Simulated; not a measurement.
Field-gradient calculation, with input and output: LiYbAlF$_{6}$ (part 1 of 2)

- system: LiYbAlF$_{6}$ (P-31c, 18 atoms in the cell)
- method: DFT, r2SCAN, plane-wave PAW, default files, scalar-relativistic, no spin polarisation

The structure derives from a Materials Project entry. It belongs to a series of runs on one base structure; here: functional r2SCAN. Figures and captions count atoms from 1; the log counts them from 0 in places.

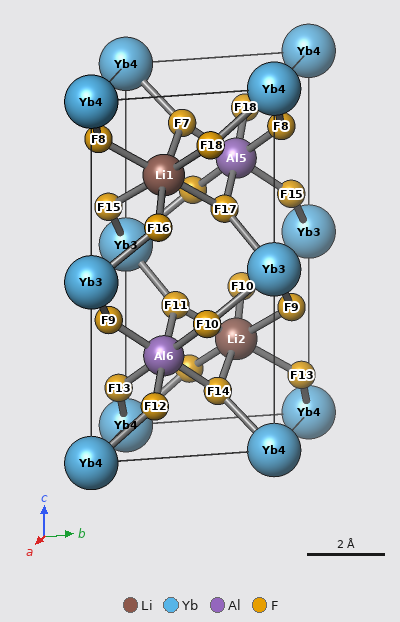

Figure 1. The structure as given in the input (ball-and-stick view of the cell of the calculation, seen slightly off an axis; atoms are numbered from 1 in the order of the input).

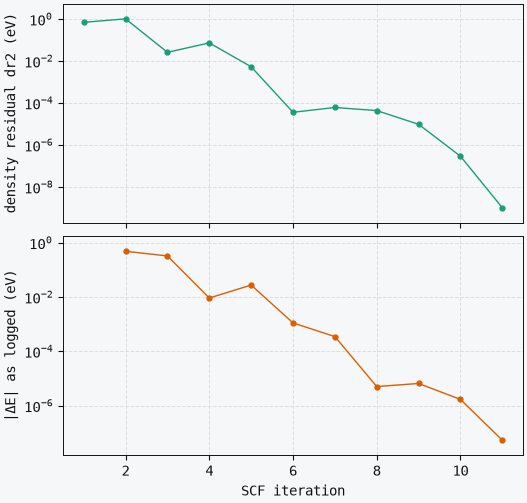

Figure 2. Convergence of the self-consistent field: density residual dr2 and size of the energy change against the SCF iteration. The residual comes down, with one marked jump up, by a factor of about 3, at step 4.

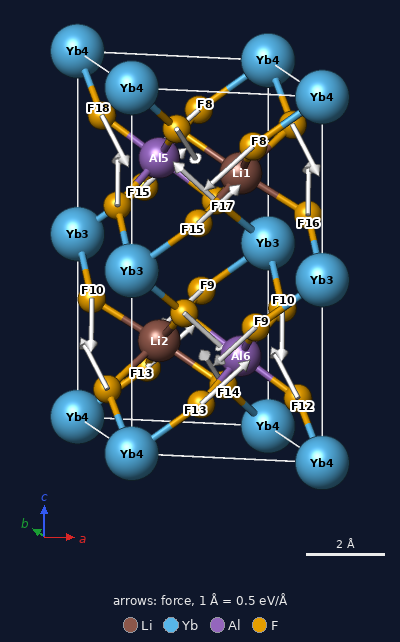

Figure 3. Forces on the atoms as white arrows (ball-and-stick view of the cell of the calculation, seen slightly off an axis; atoms are numbered from 1 in the order of the input). The largest act on all 12 F atoms (0.86 eV/Å). The geometry is not a stationary point of this energy.

The input and output of the run follow.

**Input**
```yaml
crystal:
  lattice:
    - [5.045742214, 0.0, 0.0]
    - [-2.522871107, 4.3697409382, 0.0]
    - [0.0, 0.0, 9.577207]
  atoms:
    - { symbol: Li, position: [0.6666666667, 0.3333333333, 0.75] }
    - { symbol: Li, position: [0.3333333333, 0.6666666667, 0.25] }
    - { symbol: Yb, position: [0.0, 0.0, 0.5] }
    - { symbol: Yb, position: [0.0, 0.0, 0.0] }
    - { symbol: Al, position: [0.3333333333, 0.6666666667, 0.75] }
    - { symbol: Al, position: [0.6666666667, 0.3333333333, 0.25] }
    - { symbol: F, position: [0.34150601, 0.37239801, 0.858773] }
    - { symbol: F, position: [0.62760199, 0.969108, 0.858773] }
    - { symbol: F, position: [0.65849399, 0.030892, 0.358773] }
    - { symbol: F, position: [0.969108, 0.62760199, 0.358773] }
    - { symbol: F, position: [0.37239801, 0.34150601, 0.358773] }
    - { symbol: F, position: [0.969108, 0.34150601, 0.141227] }
    - { symbol: F, position: [0.37239801, 0.030892, 0.141227] }
    - { symbol: F, position: [0.65849399, 0.62760199, 0.141227] }
    - { symbol: F, position: [0.34150601, 0.969108, 0.641227] }
    - { symbol: F, position: [0.030892, 0.37239801, 0.641227] }
    - { symbol: F, position: [0.62760199, 0.65849399, 0.641227] }
    - { symbol: F, position: [0.030892, 0.65849399, 0.858773] }
kpoints:
  mp_grid: { grid: [8, 8, 4] }
scf:
  occupations: { method: fermi_dirac, width: 0.05 }
hamiltonian:
  xc: r2scan
  pseudopotentials: { kind: paw }
output:
  forces: true
  stress: true
  populations: true
  efg:
    quadrupole_moments_barn: { Li: -0.0401, Yb: 2.8, Al: 0.1466 }
    contact_densities: true
```

Launch command:
```bash
dft run input.yaml --threads 1 --pin off --max-ram 2560MiB --backend cpu --events-out ev --progress --plain --runs-dir out
```

**What the program printed**
```
Yb: projections on atomic orbitals take those of the free atom [Kr 4d10] 4f14 5s2 5p6 5d0 6s2, of charge +0.00 (hamiltonian.pseudopotentials.projection_atoms); the dataset's partial waves leave at most 1.5e-4 of an orbital's norm unspanned inside its sphere
Yb: output.efg is read without spin–orbit coupling, which moves field gradients at and beside such atoms by some per cent and up to a factor of two; PAW files take it under magnetization.noncollinear and magnetization.spin_orbit
Engine: dft, aarch64-unknown-linux-gnu
Pseudopotentials: kind: paw
Pseudopotential: Li, paw, valence charge 3, recommended cutoff 500 eV (meta_gga), Li.paw
Pseudopotential: Yb, paw, valence charge 24, recommended cutoff 500 eV (meta_gga), Yb.paw
Pseudopotential: Al, paw, valence charge 3, recommended cutoff 500 eV (meta_gga), Al.paw
Pseudopotential: F, paw, valence charge 7, recommended cutoff 500 eV (meta_gga), F.paw
Functional definition: r2SCAN
  parameter k0 = 0.174
  parameter k1 = 0.065
  parameter a1 = 4.9479
  exchange = r2scan_x(k0 = k0, k1 = k1, a1 = a1)
  correlation = r2scan_c
Crystal: 18 atoms, lattice volume = 211.164 Å³
Basis set: ecut = 500 eV, 5369 PW (Γ), exchange–correlation on 160×160×288 points (64 copies of the dense FFT grid, shifted against one another)
Bands: 90, of which v1, the nominal top of the filled ones, is band 72 counted from 1 (71 counted from 0)
Symmetry: 12 space group operations
Space group: P-31c (ITA 163), of the structure as read, at distance tolerance 6.0e-5 Å
k-points: 35 of 256
Non-local potential: Li, projectors of the file, l = 0: 3, l = 1: 2, l = 2: 1
Non-local potential: Yb, projectors of the file, l = 0: 3, l = 1: 2, l = 2: 2, l = 3: 3
Non-local potential: Al, projectors of the file, l = 0: 2, l = 1: 2, l = 2: 1
Non-local potential: F, projectors of the file, l = 0: 2, l = 1: 2, l = 2: 1
PAW form: soft (Blöchl's): semilocal exchange-correlation on the pseudo side does not see the compensation charge
PAW frozen core: Yb, regenerated for the run's functional (the file was generated under x = pbe(κ = 0.804, μ = 0.2195149727645171), c = pbe(β = 0.06672455060314922))
PAW frozen core: Al, regenerated for the run's functional (the file was generated under x = pbe(κ = 0.804, μ = 0.2195149727645171), c = pbe(β = 0.06672455060314922))
PAW frozen core: F, regenerated for the run's functional (the file was generated under x = pbe(κ = 0.804, μ = 0.2195149727645171), c = pbe(β = 0.06672455060314922))
PAW one-centre angular grid: Li, 302 points (default); XC on 327 of its mesh's 2665 points in the sphere
PAW one-centre angular grid: Yb, 2702 points (default); XC on 160 Gauss nodes
PAW one-centre angular grid: Al, 302 points (default); XC on 160 Gauss nodes
PAW one-centre angular grid: F, 302 points (default); XC on 160 Gauss nodes
Initial density: superposition of atomic densities (neutral atoms: chi_scale 0, normalization atom), corrected by the library's trained network
Initial wavefunctions: pseudopotential atomic-orbital guess
Functional: x = r2scan, c = r2scan; τ floored in thin density (d = 2e-4 eV/Å³)
SCF iter   1: F=—  HF=-38852.667810 eV  |F-HF|=—  |Δ(HF+E_count)|=         —  Δρ=1.82e-2  dr2=6.88e-1  dr2_τ=4.73e-1  ethr=1.77e-3  ⟨swp⟩=6.0  Hψ=11987  notcnv=0  defer=47
preconditioner: auto → Resta (q_TF=auto, 2.560 Å⁻¹)  ε∞=3.9  [insulator: Δε(μ)=1.357 eV  Ē_g=17.644 eV  σ=0.050 eV  W_gap=1.00  n_scr=54 (ndim 8)  ℏωp=29.8 eV  f_vac=0.109  D(μ)=0.00/eV (n_scr^D=0)  ε∞_Penn≈3.9]
SCF iter   2: F=—  HF=-38853.145535 eV  |F-HF|=—  |Δ(HF+E_count)|=   4.78e-1  Δρ=2.49e-2  dr2=1.01e0  dr2_τ=2.09e-2  ethr=4.78e-4  ⟨swp⟩=3.4  Hψ=7264  notcnv=0  defer=332
preconditioner: auto → LDOS  [metal: Δε(μ)=0.057 eV  Ē_g=17.230 eV  σ=0.050 eV  W_gap=0.26  n_scr=54 (ndim 8)  ℏωp=29.8 eV  f_vac=0.114  D(μ)=7.80/eV (n_scr^D=66)  β→1.0]
SCF iter   3: F=—  HF=-38852.823083 eV  |F-HF|=—  |Δ(HF+E_count)|=   3.22e-1  Δρ=3.54e-3  dr2=2.57e-2  dr2_τ=3.08e-3  ethr=4.78e-4  ⟨swp⟩=2.1  Hψ=5802  notcnv=0  defer=324
SCF iter   4: F=—  HF=-38852.832175 eV  |F-HF|=—  |Δ(HF+E_count)|=   9.09e-3  Δρ=6.15e-3  dr2=7.22e-2  dr2_τ=7.05e-4  ethr=1.79e-5  ⟨swp⟩=2.2  Hψ=5800  notcnv=0  defer=324
SCF iter   5: F=—  HF=-38852.804885 eV  |F-HF|=—  |Δ(HF+E_count)|=   2.73e-2  Δρ=1.44e-3  dr2=5.27e-3  dr2_τ=4.71e-5  ethr=1.79e-5  ⟨swp⟩=2.0  Hψ=5696  notcnv=0  defer=324
SCF iter   6: F=—  HF=-38852.803783 eV  |F-HF|=—  |Δ(HF+E_count)|=   1.10e-3  Δρ=1.72e-4  dr2=3.57e-5  dr2_τ=2.35e-6  ethr=3.66e-6  ⟨swp⟩=2.0  Hψ=5348  notcnv=0  defer=324
SCF iter   7: F=—  HF=-38852.804129 eV  |F-HF|=—  |Δ(HF+E_count)|=   3.46e-4  Δρ=1.56e-4  dr2=6.05e-5  dr2_τ=1.29e-6  ethr=2.48e-8  ⟨swp⟩=2.0  Hψ=5548  notcnv=0  defer=324
SCF iter   8: F=—  HF=-38852.804124 eV  |F-HF|=—  |Δ(HF+E_count)|=   4.99e-6  Δρ=1.33e-4  dr2=4.31e-5  dr2_τ=9.24e-8  ethr=2.48e-8  ⟨swp⟩=2.5  Hψ=4564  notcnv=0  defer=324
SCF iter   9: F=—  HF=-38852.804117 eV  |F-HF|=—  |Δ(HF+E_count)|=   6.49e-6  Δρ=6.36e-5  dr2=9.59e-6  dr2_τ=1.20e-8  ethr=2.48e-8  ⟨swp⟩=1.0  Hψ=2827  notcnv=0  defer=324
SCF iter  10: F=—  HF=-38852.804116 eV  |F-HF|=—  |Δ(HF+E_count)|=   1.68e-6  Δρ=1.08e-5  dr2=2.88e-7  dr2_τ=9.23e-10  ethr=6.66e-9  ⟨swp⟩=2.0  Hψ=3310  notcnv=0  defer=324
SCF iter  11: F=-38852.804116 eV  HF=-38852.804116 eV  |F-HF|=1.38e-9  |Δ(HF+E_count)|=   5.28e-8  Δρ=8.87e-7  dr2=1.01e-9  dr2_τ=1.41e-10  ethr=6.94e-11  ⟨swp⟩=12.9  Hψ=15480  notcnv=0
SCF 1 converged in 11 iterations: F = -38852.804116 eV  dr2 = 1.01e-9
  greatest PAW one-centre occupation: 0.999 electrons in one spin orbital (limit 2), on the Li atom at site 1 (counted from 0), in its partial waves of l = 0
SCF converged after 11 iterations
Free energy (F): -38852.804116 eV
Harris-Foulkes:  -38852.804116 eV  (|F-HF|=1.38e-9)
Internal energy: -38852.786510 eV  (E = F + TS)
E sigma→0 (E₀):  -38852.795313 eV
Entropy (-TS):   -0.017606 eV (-0.978 meV/atom)
Fermi energy:    10.751507 eV
--- Per-component energies (eV) ---
  E_band       = -634.228205
  E_kinetic    = 3318.403583
  E_local      = -20471.171545  (includes V_loc(G=0)·N_el)
  E_nonlocal   = 1951.324117
  E_hartree    = 8528.371669
  E_xc         = -1373.415859
  E_vxc        = -1955.222446  (∫ρ·V_xc dr)
  E_paw        = -18177.937747  (= ΣΔE_a)
  E_vpaw       = -670.731848  (= ΣTr[D̂ρ^β])
  E_aug_tail   = 0.012018  (compensation charges beyond the density's cutoff)
  E_vtau       = 136.419290  (kinetic-family band-sum trace: ∫τ·v_τ [+ j·A + Jᵃ·Aᵃ] dr)
  E_ewald      = -12629.574245
  E_core_change = 1.201498  (= ΣΔE_core)
  E_smearing   = -0.017606  (= −TS)
  E_closure    = -0.000000  (closes the sum)
  Σ components = -38852.804116   (vs F -38852.804116, Δ=0.00e0)
--- Forces (eV/Å), atoms counted from 1 ---
  atom   1  Li     0.00000000     0.00000000     0.00000000
  atom   2  Li    -0.00000000    -0.00000000    -0.00000000
  atom   3  Yb     0.00000000     0.00000000     0.00000000
  atom   4  Yb     0.00000000     0.00000000     0.00000000
  atom   5  Al     0.00000000    -0.00000000     0.00000000
  atom   6  Al     0.00000000     0.00000000    -0.00000000
  atom   7  F      0.14501604     0.61987241    -0.57644240
  atom   8  F     -0.60933328    -0.18434864    -0.57644240
  atom   9  F     -0.60933328     0.18434864    -0.57644240
  atom  10  F      0.14501604    -0.61987241    -0.57644240
  atom  11  F      0.46431724     0.43552378    -0.57644240
  atom  12  F     -0.46431724     0.43552378     0.57644240
  atom  13  F      0.60933328     0.18434864     0.57644240
  atom  14  F     -0.14501604    -0.61987241     0.57644240
  atom  15  F      0.60933328    -0.18434864     0.57644240
  atom  16  F     -0.14501604     0.61987241     0.57644240
  atom  17  F     -0.46431724    -0.43552378     0.57644240
  atom  18  F      0.46431724    -0.43552378    -0.57644240
  max |Σ_I F_I| component: 3.33e-16 eV/Å
--- Stress (GPa, compression-positive) ---
        0.833000       0.000000       0.000000
        0.000000       0.833000       0.000000
        0.000000       0.000000       1.528700
  P = ⅓ Tr σ = 1.0649 GPa (10.649 kbar)
```

Run time: a run of the calculation behind this (18 atoms in its input) needed 1.7 min on one thread of Arm Neoverse V2. The host was shared, so the time is rough. The program was a development build.
